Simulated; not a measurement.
# ScGeSe: one candidate of a structure search, part 2 of 3

The task: take a trial cell of ScGeSe to zero force and stress.

DFT PBE, scalar-relativistic, plane waves, PAW.

### 3 Rough relaxation on the coarse mesh

Changes to input.yaml since step 2:

```diff
@@ -22 +22,6 @@
   eigenvalues: true
+relax:
+  adjacent_minimum: "off"
+  f_tol: 0.04
+  max_steps: 70
+  cell: { stress_tol: 0.4 }
```

Command:

```sh
$ dft run input.yaml --threads 1 --pin off --max-ram 2560MiB --backend cpu --events-out ev --progress --plain --runs-dir out
```

The log of the run:

```text
Warning: RAYON_NUM_THREADS=1 ignored (pool sized by the plan → 1); use --threads N
Engine: dft, x86_64-unknown-linux-gnu
[... 5 set-up lines as earlier in the session ...]
  parameter kappa = 0.804
  parameter beta = 0.06672455060314922
  exchange = pbe_x(kappa = kappa, mu = beta*pi^2/3)
  correlation = pbe_c(beta = beta)
Crystal: 3 atoms, lattice volume = 62.831 Å³
Basis set: ecut = 420 eV, 1221 PW (Γ), exchange–correlation on 48×48×90 points (8 copies of the dense FFT grid, shifted against one another)
Bands: 25, of which v1, the nominal top of the filled ones, is band 21 counted from 1 (20 counted from 0)
[... 1 set-up line as earlier in the session ...]
Space group: P3m1 (ITA 156), of the structure as read, at distance tolerance 4.0e-5 Å
k-points: 24 of 144 (time reversal used)
Non-local potential: Sc, projectors of the file, l = 0: 3, l = 1: 2, l = 2: 3, l = 3: 1
Non-local potential: Ge, projectors of the file, l = 0: 2, l = 1: 2, l = 2: 3, l = 3: 1
Non-local potential: Se, projectors of the file, l = 0: 2, l = 1: 2, l = 2: 3, l = 3: 1
PAW form: soft (Blöchl's): semilocal exchange-correlation on the pseudo side does not see the compensation charge
PAW one-centre angular grid: Sc, 590 points (default); XC on 64 Gauss nodes
PAW one-centre angular grid: Ge, 590 points (default); XC on 64 Gauss nodes
PAW one-centre angular grid: Se, 590 points (default); XC on 64 Gauss nodes
Initial density: superposition of atomic densities (neutral atoms: chi_scale 0, normalization atom), corrected by the library's trained network
Initial wavefunctions: pseudopotential atomic-orbital guess
Functional: x = pbe(κ = 0.804, μ = 0.2195149727645171), c = pbe(β = 0.06672455060314922)
SCF iter   1: F=—  HF=-11900.490368 eV  |F-HF|=—  |Δ(HF+E_count)|=         —  Δρ=5.05e-3  dr2=7.74e-2  ethr=1.77e-3  ⟨swp⟩=5.2  Hψ=2257  notcnv=0
preconditioner: auto → LDOS  [metal: Δε(μ)=0.053 eV  Ē_g=7.333 eV  σ=0.100 eV  W_gap=0.29  n_scr=22 (ndim 8)  ℏωp=16.9 eV  f_vac=0.016  D(μ)=1.95/eV (n_scr^D=22)  β→1.0]
SCF iter   2: F=—  HF=-11900.476501 eV  |F-HF|=—  |Δ(HF+E_count)|=   1.39e-2  Δρ=2.94e-3  dr2=5.53e-3  ethr=1.89e-4  ⟨swp⟩=2.0  Hψ=918  notcnv=0  defer=8
SCF iter   3: F=—  HF=-11900.475871 eV  |F-HF|=—  |Δ(HF+E_count)|=   6.30e-4  Δρ=9.92e-4  dr2=2.60e-3  ethr=1.35e-5  ⟨swp⟩=2.0  Hψ=936  notcnv=0  defer=8
SCF iter   4: F=—  HF=-11900.475571 eV  |F-HF|=—  |Δ(HF+E_count)|=   3.00e-4  Δρ=6.61e-4  dr2=4.68e-4  ethr=6.35e-6  ⟨swp⟩=2.0  Hψ=931  notcnv=0  defer=8
SCF iter   5: F=—  HF=-11900.475438 eV  |F-HF|=—  |Δ(HF+E_count)|=   1.33e-4  Δρ=1.50e-4  dr2=2.56e-5  ethr=1.14e-6  ⟨swp⟩=2.4  Hψ=919  notcnv=0  defer=8
SCF iter   6: F=—  HF=-11900.475432 eV  |F-HF|=—  |Δ(HF+E_count)|=   5.89e-6  Δρ=4.19e-5  dr2=8.50e-7  ethr=6.25e-8  ⟨swp⟩=2.0  Hψ=813  notcnv=0  defer=8
SCF iter   7: F=-11900.475432 eV  HF=-11900.475432 eV  |F-HF|=4.50e-8  |Δ(HF+E_count)|=   4.67e-8  Δρ=1.07e-5  dr2=9.21e-8  ethr=2.44e-10  ⟨swp⟩=6.3  Hψ=2524  notcnv=0
SCF 1 converged in 7 iterations: F = -11900.475432 eV  dr2 = 9.21e-8
relax step   1: F+E_penalty+E_count = -11900.47543190 eV  Δ(F+E_penalty+E_count) = +0.000e0 eV  max|allowed force component| = 2.517e0 eV/Å  Δτ_max = 0.0000 Å  P = +16.331 GPa  Ω = 62.831 Å³  (7 SCF iters, dr2 threshold 1.00e-7 eV, accepted)
Crystal: 3 atoms, lattice volume = 68.648 Å³
Basis set: ecut = 420 eV, 1335 PW (Γ), exchange–correlation on 48×48×90 points (8 copies of the dense FFT grid, shifted against one another)
Initial density: handed on by an earlier stage of this run
Initial wavefunctions: those handed on with the density
SCF iter   1: F=—  HF=-11901.580623 eV  |F-HF|=—  |Δ(HF+E_count)|=         —  Δρ=2.67e-2  dr2=1.78e0  ethr=3.10e-3  ⟨swp⟩=6.1  Hψ=2783  notcnv=0
preconditioner: auto → Kerker (q_TF=auto, 2.504 Å⁻¹)  [metal: Δε(μ)=0.043 eV  Ē_g=7.238 eV  σ=0.100 eV  W_gap=0.24  n_scr=22 (ndim 8)  ℏωp=16.2 eV  f_vac=0.006  D(μ)=3.61/eV (n_scr^D=36)]
SCF iter   2: F=—  HF=-11901.346765 eV  |F-HF|=—  |Δ(HF+E_count)|=   2.34e-1  Δρ=1.07e-2  dr2=3.96e-1  ethr=3.10e-3  ⟨swp⟩=2.0  Hψ=883  notcnv=0  defer=10
SCF iter   3: F=—  HF=-11901.285284 eV  |F-HF|=—  |Δ(HF+E_count)|=   6.15e-2  Δρ=4.23e-3  dr2=5.51e-2  ethr=9.65e-4  ⟨swp⟩=2.0  Hψ=756  notcnv=0  defer=10
SCF iter   4: F=—  HF=-11901.276235 eV  |F-HF|=—  |Δ(HF+E_count)|=   9.05e-3  Δρ=2.23e-3  dr2=1.11e-2  ethr=1.34e-4  ⟨swp⟩=2.0  Hψ=1156  notcnv=0  defer=10
SCF iter   5: F=—  HF=-11901.272712 eV  |F-HF|=—  |Δ(HF+E_count)|=   3.52e-3  Δρ=1.25e-3  dr2=2.99e-3  ethr=2.71e-5  ⟨swp⟩=2.0  Hψ=1066  notcnv=0  defer=10
SCF iter   6: F=—  HF=-11901.272543 eV  |F-HF|=—  |Δ(HF+E_count)|=   1.69e-4  Δρ=4.29e-4  dr2=2.20e-4  ethr=7.29e-6  ⟨swp⟩=2.0  Hψ=753  notcnv=0  defer=10
SCF iter   7: F=—  HF=-11901.272538 eV  |F-HF|=—  |Δ(HF+E_count)|=   4.74e-6  Δρ=1.56e-4  dr2=3.22e-5  ethr=5.36e-7  ⟨swp⟩=2.0  Hψ=1085  notcnv=0  defer=10
SCF iter   8: F=—  HF=-11901.272546 eV  |F-HF|=—  |Δ(HF+E_count)|=   8.33e-6  Δρ=6.90e-5  dr2=5.33e-6  ethr=7.86e-8  ⟨swp⟩=2.0  Hψ=1005  notcnv=0  defer=10
SCF iter   9: F=—  HF=-11901.272545 eV  |F-HF|=—  |Δ(HF+E_count)|=   1.50e-6  Δρ=3.03e-5  dr2=9.49e-7  ethr=1.30e-8  ⟨swp⟩=2.0  Hψ=1060  notcnv=0  defer=10
SCF iter  10: F=-11901.272546 eV  HF=-11901.272546 eV  |F-HF|=3.56e-9  |Δ(HF+E_count)|=   6.46e-7  Δρ=9.63e-6  dr2=1.17e-7  ethr=7.32e-10  ⟨swp⟩=6.9  Hψ=2700  notcnv=0
SCF 2 converged in 10 iterations: F = -11901.272546 eV  dr2 = 1.17e-7
relax step   2: F+E_penalty+E_count = -11901.27254555 eV  Δ(F+E_penalty+E_count) = -7.971e-1 eV  max|allowed force component| = 7.637e-1 eV/Å  Δτ_max = 0.1948 Å  P = +2.410 GPa  Ω = 68.648 Å³  energy of the carried Pulay correction = -9.198e-4 eV  (10 SCF iters, dr2 threshold 3.00e-7 eV, accepted)
Crystal: 3 atoms, lattice volume = 67.202 Å³
Basis set: ecut = 420 eV, 1299 PW (Γ), exchange–correlation on 48×48×90 points (8 copies of the dense FFT grid, shifted against one another)
iter 1 solved again at ethr=9.50e-5 eV; its pass at ethr=3.10e-3 eV (dr2=3.89e-2 eV) is discarded
SCF iter   1: F=—  HF=-11901.400166 eV  |F-HF|=—  |Δ(HF+E_count)|=         —  Δρ=9.36e-3  dr2=4.02e-2  ethr=9.50e-5  ⟨swp⟩=1.9  Hψ=3392  notcnv=0
preconditioner: auto → Kerker (q_TF=auto, 2.513 Å⁻¹)  [metal: Δε(μ)=0.020 eV  Ē_g=6.843 eV  σ=0.100 eV  W_gap=0.11  n_scr=22 (ndim 8)  ℏωp=16.3 eV  f_vac=0.000  D(μ)=4.22/eV (n_scr^D=36)]
SCF iter   2: F=—  HF=-11901.390790 eV  |F-HF|=—  |Δ(HF+E_count)|=   9.38e-3  Δρ=4.73e-3  dr2=1.11e-2  ethr=9.50e-5  ⟨swp⟩=2.0  Hψ=787  notcnv=0
SCF iter   3: F=—  HF=-11901.388333 eV  |F-HF|=—  |Δ(HF+E_count)|=   2.46e-3  Δρ=7.49e-4  dr2=6.14e-4  ethr=2.70e-5  ⟨swp⟩=2.0  Hψ=1132  notcnv=0
SCF iter   4: F=—  HF=-11901.388286 eV  |F-HF|=—  |Δ(HF+E_count)|=   4.68e-5  Δρ=3.92e-4  dr2=2.03e-4  ethr=1.50e-6  ⟨swp⟩=2.0  Hψ=922  notcnv=0
SCF iter   5: F=—  HF=-11901.388241 eV  |F-HF|=—  |Δ(HF+E_count)|=   4.54e-5  Δρ=1.72e-4  dr2=5.05e-5  ethr=4.95e-7  ⟨swp⟩=2.0  Hψ=735  notcnv=0
SCF iter   6: F=—  HF=-11901.388234 eV  |F-HF|=—  |Δ(HF+E_count)|=   6.26e-6  Δρ=7.10e-5  dr2=8.71e-6  ethr=1.23e-7  ⟨swp⟩=2.6  Hψ=1113  notcnv=0
SCF iter   7: F=—  HF=-11901.388233 eV  |F-HF|=—  |Δ(HF+E_count)|=   1.05e-6  Δρ=2.81e-5  dr2=7.99e-7  ethr=2.13e-8  ⟨swp⟩=2.0  Hψ=1070  notcnv=0
SCF iter   8: F=-11901.388233 eV  HF=-11901.388233 eV  |F-HF|=8.10e-9  |Δ(HF+E_count)|=   9.98e-8  Δρ=9.84e-6  dr2=7.94e-8  ethr=7.32e-10  ⟨swp⟩=5.9  Hψ=2837  notcnv=0
SCF 3 converged in 8 iterations: F = -11901.388233 eV  dr2 = 7.94e-8
relax step   3: F+E_penalty+E_count = -11901.38823317 eV  Δ(F+E_penalty+E_count) = -1.157e-1 eV  max|allowed force component| = 2.743e-1 eV/Å  Δτ_max = 0.1457 Å  P = +1.119 GPa  Ω = 67.202 Å³  energy of the carried Pulay correction = -6.989e-4 eV  (8 SCF iters, dr2 threshold 3.00e-7 eV, accepted)
Crystal: 3 atoms, lattice volume = 68.098 Å³
iter 1 solved again at ethr=9.89e-5 eV; its pass at ethr=3.10e-3 eV (dr2=4.06e-2 eV) is discarded
SCF iter   1: F=—  HF=-11901.410380 eV  |F-HF|=—  |Δ(HF+E_count)|=         —  Δρ=5.23e-3  dr2=3.94e-2  ethr=9.89e-5  ⟨swp⟩=2.0  Hψ=3147  notcnv=0
preconditioner: auto → Kerker (q_TF=auto, 2.507 Å⁻¹)  [metal: Δε(μ)=0.038 eV  Ē_g=6.813 eV  σ=0.100 eV  W_gap=0.21  n_scr=22 (ndim 8)  ℏωp=16.2 eV  f_vac=0.000  D(μ)=4.09/eV (n_scr^D=36)]
SCF iter   2: F=—  HF=-11901.404740 eV  |F-HF|=—  |Δ(HF+E_count)|=   5.64e-3  Δρ=2.26e-3  dr2=6.71e-3  ethr=9.62e-5  ⟨swp⟩=2.0  Hψ=767  notcnv=0
SCF iter   3: F=—  HF=-11901.403614 eV  |F-HF|=—  |Δ(HF+E_count)|=   1.13e-3  Δρ=7.45e-4  dr2=1.28e-3  ethr=1.64e-5  ⟨swp⟩=2.8  Hψ=1022  notcnv=0
SCF iter   4: F=—  HF=-11901.403433 eV  |F-HF|=—  |Δ(HF+E_count)|=   1.81e-4  Δρ=3.15e-4  dr2=1.94e-4  ethr=3.13e-6  ⟨swp⟩=2.9  Hψ=1090  notcnv=0
SCF iter   5: F=—  HF=-11901.403377 eV  |F-HF|=—  |Δ(HF+E_count)|=   5.61e-5  Δρ=1.57e-4  dr2=5.07e-5  ethr=4.73e-7  ⟨swp⟩=2.1  Hψ=1047  notcnv=0
SCF iter   6: F=—  HF=-11901.403366 eV  |F-HF|=—  |Δ(HF+E_count)|=   1.12e-5  Δρ=5.90e-5  dr2=4.16e-6  ethr=1.24e-7  ⟨swp⟩=2.0  Hψ=1014  notcnv=0
SCF iter   7: F=—  HF=-11901.403367 eV  |F-HF|=—  |Δ(HF+E_count)|=   6.82e-7  Δρ=1.97e-5  dr2=3.68e-7  ethr=1.01e-8  ⟨swp⟩=2.0  Hψ=969  notcnv=0
SCF iter   8: F=-11901.403367 eV  HF=-11901.403367 eV  |F-HF|=6.07e-8  |Δ(HF+E_count)|=   1.24e-8  Δρ=7.77e-6  dr2=5.97e-8  ethr=7.32e-10  ⟨swp⟩=5.6  Hψ=2695  notcnv=0
SCF 4 converged in 8 iterations: F = -11901.403367 eV  dr2 = 5.97e-8
relax step   4: F+E_penalty+E_count = -11901.40336676 eV  Δ(F+E_penalty+E_count) = -1.513e-2 eV  max|allowed force component| = 5.067e-2 eV/Å  Δτ_max = 0.0670 Å  P = -0.501 GPa  Ω = 68.098 Å³  energy of the carried Pulay correction = -8.364e-4 eV  (8 SCF iters, dr2 threshold 3.00e-7 eV, accepted)
Crystal: 3 atoms, lattice volume = 67.052 Å³
Basis set: ecut = 420 eV, 1287 PW (Γ), exchange–correlation on 48×48×90 points (8 copies of the dense FFT grid, shifted against one another)
iter 1 solved again at ethr=6.01e-5 eV; its pass at ethr=3.10e-3 eV (dr2=2.47e-2 eV) is discarded
SCF iter   1: F=—  HF=-11901.409779 eV  |F-HF|=—  |Δ(HF+E_count)|=         —  Δρ=3.08e-3  dr2=2.52e-2  ethr=6.01e-5  ⟨swp⟩=1.0  Hψ=3086  notcnv=0
preconditioner: auto → Kerker (q_TF=auto, 2.514 Å⁻¹)  [metal: Δε(μ)=0.005 eV  Ē_g=6.779 eV  σ=0.100 eV  W_gap=0.03  n_scr=22 (ndim 8)  ℏωp=16.4 eV  f_vac=0.000  D(μ)=4.40/eV (n_scr^D=36)]
SCF iter   2: F=—  HF=-11901.406721 eV  |F-HF|=—  |Δ(HF+E_count)|=   3.06e-3  Δρ=1.23e-3  dr2=5.09e-3  ethr=6.01e-5  ⟨swp⟩=2.0  Hψ=655  notcnv=0
SCF iter   3: F=—  HF=-11901.405855 eV  |F-HF|=—  |Δ(HF+E_count)|=   8.66e-4  Δρ=6.08e-4  dr2=1.55e-3  ethr=1.24e-5  ⟨swp⟩=2.0  Hψ=821  notcnv=0
SCF iter   4: F=—  HF=-11901.405541 eV  |F-HF|=—  |Δ(HF+E_count)|=   3.14e-4  Δρ=3.60e-4  dr2=3.36e-4  ethr=3.79e-6  ⟨swp⟩=2.1  Hψ=1023  notcnv=0
SCF iter   5: F=—  HF=-11901.405463 eV  |F-HF|=—  |Δ(HF+E_count)|=   7.83e-5  Δρ=1.64e-4  dr2=4.36e-5  ethr=8.20e-7  ⟨swp⟩=2.0  Hψ=939  notcnv=0
SCF iter   6: F=—  HF=-11901.405443 eV  |F-HF|=—  |Δ(HF+E_count)|=   2.00e-5  Δρ=5.00e-5  dr2=2.26e-6  ethr=1.06e-7  ⟨swp⟩=2.0  Hψ=856  notcnv=0
SCF iter   7: F=—  HF=-11901.405443 eV  |F-HF|=—  |Δ(HF+E_count)|=   2.79e-7  Δρ=2.51e-5  dr2=3.95e-7  ethr=5.52e-9  ⟨swp⟩=2.0  Hψ=900  notcnv=0
SCF iter   8: F=-11901.405443 eV  HF=-11901.405443 eV  |F-HF|=1.23e-8  |Δ(HF+E_count)|=   2.72e-7  Δρ=1.00e-5  dr2=7.85e-8  ethr=7.32e-10  ⟨swp⟩=6.0  Hψ=2762  notcnv=0
SCF 5 converged in 8 iterations: F = -11901.405443 eV  dr2 = 7.85e-8
relax step   5: F+E_penalty+E_count = -11901.40544255 eV  Δ(F+E_penalty+E_count) = -2.076e-3 eV  max|allowed force component| = 5.949e-2 eV/Å  Δτ_max = 0.0107 Å  P = +0.209 GPa  Ω = 67.052 Å³  energy of the carried Pulay correction = -6.757e-4 eV  (8 SCF iters, dr2 threshold 3.00e-7 eV, accepted)
Crystal: 3 atoms, lattice volume = 67.155 Å³
iter 1 solved again at ethr=4.26e-7 eV; its pass at ethr=3.10e-3 eV (dr2=1.75e-4 eV) is discarded
SCF iter   1: F=—  HF=-11901.405858 eV  |F-HF|=—  |Δ(HF+E_count)|=         —  Δρ=4.55e-4  dr2=1.67e-4  ethr=4.26e-7  ⟨swp⟩=2.0  Hψ=3103  notcnv=0
preconditioner: auto → Kerker (q_TF=auto, 2.513 Å⁻¹)  [metal: Δε(μ)=0.010 eV  Ē_g=6.809 eV  σ=0.100 eV  W_gap=0.06  n_scr=22 (ndim 8)  ℏωp=16.3 eV  f_vac=0.000  D(μ)=4.24/eV (n_scr^D=36)]
SCF iter   2: F=—  HF=-11901.405816 eV  |F-HF|=—  |Δ(HF+E_count)|=   4.28e-5  Δρ=2.15e-4  dr2=2.82e-5  ethr=4.08e-7  ⟨swp⟩=2.0  Hψ=675  notcnv=0
SCF iter   3: F=—  HF=-11901.405812 eV  |F-HF|=—  |Δ(HF+E_count)|=   4.01e-6  Δρ=6.99e-5  dr2=3.96e-6  ethr=6.87e-8  ⟨swp⟩=2.3  Hψ=946  notcnv=0
SCF iter   4: F=—  HF=-11901.405811 eV  |F-HF|=—  |Δ(HF+E_count)|=   1.04e-7  Δρ=2.00e-5  dr2=3.45e-7  ethr=9.66e-9  ⟨swp⟩=2.6  Hψ=1073  notcnv=0
SCF iter   5: F=-11901.405811 eV  HF=-11901.405811 eV  |F-HF|=4.69e-8  |Δ(HF+E_count)|=   5.57e-8  Δρ=8.73e-6  dr2=7.01e-8  ethr=7.32e-10  ⟨swp⟩=6.3  Hψ=2925  notcnv=0
SCF 6 converged in 5 iterations: F = -11901.405811 eV  dr2 = 7.01e-8
relax step   6: F+E_penalty+E_count = -11901.40581139 eV  Δ(F+E_penalty+E_count) = -3.688e-4 eV  max|allowed force component| = 2.011e-2 eV/Å  Δτ_max = 0.0055 Å  P = -0.062 GPa  Ω = 67.155 Å³  energy of the carried Pulay correction = -6.916e-4 eV  (5 SCF iters, dr2 threshold 3.00e-7 eV, accepted)
Initial wavefunctions: pseudopotential atomic-orbital guess (no wavefunctions were taken with the density)
iter 1 solved again at ethr=1.16e-7 eV; its pass at ethr=3.10e-3 eV (dr2=4.75e-5 eV) is discarded
SCF iter   1: F=—  HF=-11901.394401 eV  |F-HF|=—  |Δ(HF+E_count)|=         —  Δρ=1.53e-3  dr2=4.37e-5  ethr=1.16e-7  ⟨swp⟩=3.0  Hψ=3653  notcnv=0
preconditioner: auto → Kerker (q_TF=auto, 2.513 Å⁻¹)  [metal: Δε(μ)=0.009 eV  Ē_g=6.805 eV  σ=0.100 eV  W_gap=0.05  n_scr=22 (ndim 8)  ℏωp=16.3 eV  f_vac=0.000  D(μ)=4.23/eV (n_scr^D=36)]
SCF iter   2: F=—  HF=-11901.403556 eV  |F-HF|=—  |Δ(HF+E_count)|=   9.16e-3  Δρ=7.76e-4  dr2=9.08e-6  ethr=1.07e-7  ⟨swp⟩=2.0  Hψ=744  notcnv=0
SCF iter   3: F=—  HF=-11901.406602 eV  |F-HF|=—  |Δ(HF+E_count)|=   3.05e-3  Δρ=9.58e-5  dr2=4.17e-7  ethr=2.21e-8  ⟨swp⟩=2.0  Hψ=740  notcnv=0
SCF iter   4: F=—  HF=-11901.406647 eV  |F-HF|=—  |Δ(HF+E_count)|=   4.53e-5  Δρ=1.48e-5  dr2=1.11e-7  ethr=1.02e-9  ⟨swp⟩=2.0  Hψ=1057  notcnv=0
SCF iter   5: F=—  HF=-11901.406647 eV  |F-HF|=—  |Δ(HF+E_count)|=   4.75e-7  Δρ=4.85e-6  dr2=4.29e-8  ethr=2.70e-10  ⟨swp⟩=2.0  Hψ=865  notcnv=0
SCF iter   6: F=—  HF=-11901.406647 eV  |F-HF|=—  |Δ(HF+E_count)|=   5.31e-9  Δρ=2.32e-6  dr2=9.77e-9  ethr=1.05e-10  ⟨swp⟩=1.2  Hψ=605  notcnv=0
SCF iter   7: F=-11901.406647 eV  HF=-11901.406647 eV  |F-HF|=1.46e-11  |Δ(HF+E_count)|=  7.86e-10  Δρ=4.83e-7  dr2=2.39e-10  ethr=4.68e-12  ⟨swp⟩=3.0  Hψ=2075  notcnv=0
SCF 7 converged in 7 iterations: F = -11901.406647 eV  dr2 = 2.39e-10
relax step   7: F+E_penalty+E_count = -11901.40664747 eV  Δ(F+E_penalty+E_count) = -8.361e-4 eV  max|allowed force component| = 2.013e-2 eV/Å  Δτ_max = 0.0000 Å  P = -0.052 GPa  Ω = 67.155 Å³  stress off target by 5.66e-2 GPa  SCF on the basis re-selected at this cell (its energy is not comparable with the rows above)  (7 SCF iters)
basis re-selected at this cell: Δ(F+E_penalty+E_count) = -8.361e-4 eV, ΔP = +0.010 GPa vs the last step (what re-selecting the basis moved, of the pressure what is left beyond the Pulay correction that the steps carried, after the strain that the cell walked since its last selection, with what the two solves' SCF thresholds leave and, on support functions, any second-order correction that the steps lacked; it is no measure of the basis error at this ecutwfc). This SCF's stress stands 5.66e-2 GPa from its target on what of the cell is left free (relax.cell.stress_tol is 4.00e-1 GPa) and its largest allowed force component is 2.01e-2 eV/Å (relax.f_tol is 4.00e-2 eV/Å): within both
SCF converged after 7 iterations
Free energy (F): -11901.406647 eV
Harris-Foulkes:  -11901.406647 eV  (|F-HF|=1.46e-11)
Internal energy: -11901.385441 eV  (E = F + TS)
E sigma→0 (E₀):  -11901.396044 eV
Entropy (-TS):   -0.021207 eV (-7.069 meV/atom)
Fermi energy:    9.355947 eV
--- Per-component energies (eV) ---
  E_band       = -662.897827
  E_kinetic    = 490.455624
  E_local      = -5471.768175  (includes V_loc(G=0)·N_el)
  E_nonlocal   = -98.710365
  E_hartree    = 2456.199737
  E_xc         = -284.387728
  E_vxc        = -292.209725  (∫ρ·V_xc dr)
  E_paw        = -4882.836480  (= ΣΔE_a)
  E_vpaw       = -203.064176  (= ΣTr[D̂ρ^β])
  E_aug_tail   = -0.000263  (compensation charges beyond the density's cutoff)
  E_ewald      = -4110.337790
  E_smearing   = -0.021207  (= −TS)
  E_closure    = 0.000000  (closes the sum)
  Σ components = -11901.406647   (vs F -11901.406647, Δ=0.00e0)
--- Forces (eV/Å), atoms counted from 1 ---
  atom   1  Sc    -0.00000000     0.00000000     0.02012499
  atom   2  Ge     0.00000000    -0.00000000    -0.01113107
  atom   3  Se     0.00000000     0.00000000    -0.00899443
  max |Σ_I F_I| component: 5.16e-7 eV/Å
--- Stress (GPa, compression-positive) ---
       -0.056633       0.000000       0.000000
        0.000000      -0.056633      -0.000000
        0.000000      -0.000000      -0.042840
  P = ⅓ Tr σ = -0.0520 GPa (-0.520 kbar)
--- Band table (eV; the first three rows and the last of 24) ---
  k-point 0: bands = ["-40.0004", "-37.9726", "-37.9612", "-37.9612", "-37.9145", "-37.9145", "-18.6911", "-18.5772", "-18.5772", "-15.1889", "-15.1889", "-15.1557", "-15.1557", "-15.1497", "-4.0960", "0.6119", "4.4610", "8.2858", "8.2858", "10.7670", "11.3987", "11.3987", "11.5964", "12.2464", "12.2464"]
  k-point 1: bands = ["-40.0004", "-37.9726", "-37.9612", "-37.9612", "-37.9145", "-37.9145", "-18.6914", "-18.5772", "-18.5772", "-15.1889", "-15.1889", "-15.1557", "-15.1557", "-15.1497", "-4.0513", "0.3133", "5.2400", "8.3213", "8.3213", "9.4673", "11.3679", "11.3679", "11.7514", "11.9254", "11.9254"]
  k-point 2: bands = ["-40.0004", "-37.9726", "-37.9612", "-37.9612", "-37.9145", "-37.9145", "-18.6916", "-18.5772", "-18.5772", "-15.1889", "-15.1889", "-15.1557", "-15.1557", "-15.1496", "-4.0042", "0.0585", "6.4653", "7.9560", "8.3586", "8.3586", "11.3320", "11.3320", "11.6955", "11.6955", "11.7944"]
  k-point 23: bands = ["-39.9865", "-37.9718", "-37.9616", "-37.9603", "-37.9136", "-37.9133", "-18.6855", "-18.6711", "-18.6566", "-15.1811", "-15.1805", "-15.1600", "-15.1592", "-15.1397", "-2.8910", "2.2644", "5.5258", "5.8212", "5.8612", "7.7347", "8.8541", "9.3584", "11.6406", "11.7122", "12.2790"]
--- Relaxed structure (6 steps of the walk, 6 accepted, 1 SCFs on fresh bases) ---
  F+E_penalty+E_count = -11901.40664747 eV   max|allowed force component| = 2.013e-2 eV/Å   (the final SCF, on the basis selected at the relaxed cell)
  cell:  # Å, volume = 67.1552 Å³
    - [3.576939694446134, -3.0469150104267565e-9, -1.6173819371039558e-18]
    - [-1.788469844584361, 3.0977206447187573, 1.6173819386948198e-18]
    - [-3.0149069353112515e-18, 1.740657337532075e-18, 6.060740903689267]
  atoms:
    - { symbol: Sc, position: [-6.139118594136949e-19, 6.139118612252254e-19, 0.02601103545370668] }
    - { symbol: Ge, position: [0.6666666666666666, 0.3333333333333332, 0.6798009695931067] }
    - { symbol: Se, position: [0.3333333333333332, 0.6666666666666664, 0.29418799495318654] }
```

Run time: 31 s. Hardware: 1 thread of Intel Xeon Platinum 8259CL at 2.50GHz (Skylake/Cascade Lake), shared host; peak memory 0.42 GiB.

Relaxation path:

| step | energy from step 1 (eV/cell) | largest force component (eV/Å) | pressure (GPa) | volume (Å³) |
| --- | --- | --- | --- | --- |
| 1 | 0.0000 | 2.5171 | 16.33 | 62.83 |
| 2 | -0.7971 | 0.7637 | 2.41 | 68.65 |
| 3 | -0.9128 | 0.2743 | 1.12 | 67.20 |
| 4 | -0.9279 | 0.0507 | -0.50 | 68.10 |
| 5 | -0.9300 | 0.0595 | 0.21 | 67.05 |
| 6 | -0.9304 | 0.0201 | -0.06 | 67.16 |
| 7 | -0.9312 | 0.0201 | -0.05 | 67.16 |

Step 1 is the start. Step 7 repeats the geometry before it on a plane-wave basis chosen anew for that cell, so its energy need not be comparable with the rows above.

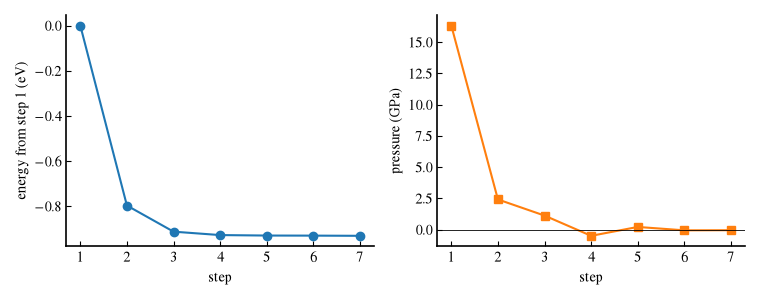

Energy and pressure along the relaxation.

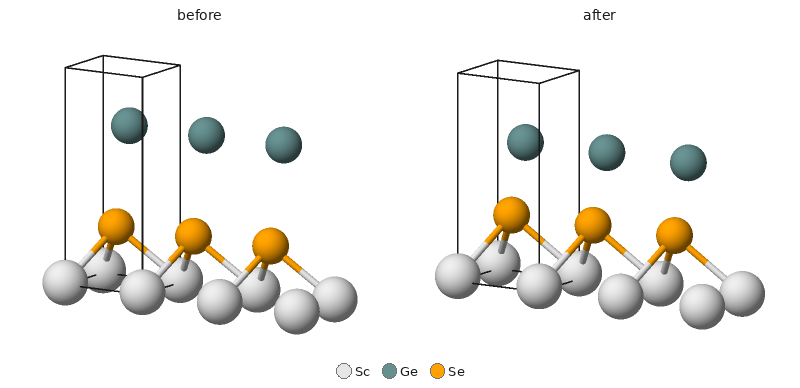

The structure before (left) and after (right) the relaxation, drawn at the same scale.

|  | before | after | change |
| --- | --- | --- | --- |
| a (Å) | 3.389 | 3.577 | +5.5 % |
| b (Å) | 3.389 | 3.577 | +5.5 % |
| c (Å) | 6.317 | 6.061 | -4.1 % |
| volume (Å³/atom) | 20.94 | 22.39 | +6.9 % |
| shortest distance (Å) | 2.456 | 2.628 | +7.0 % |
| space group (0.01 Å) | P3m1 | P3m1 | same |

Forces and stress were held to the start's 6 operations: a distortion of lower symmetry was not tested.

(Continued in part 3 of 3.)
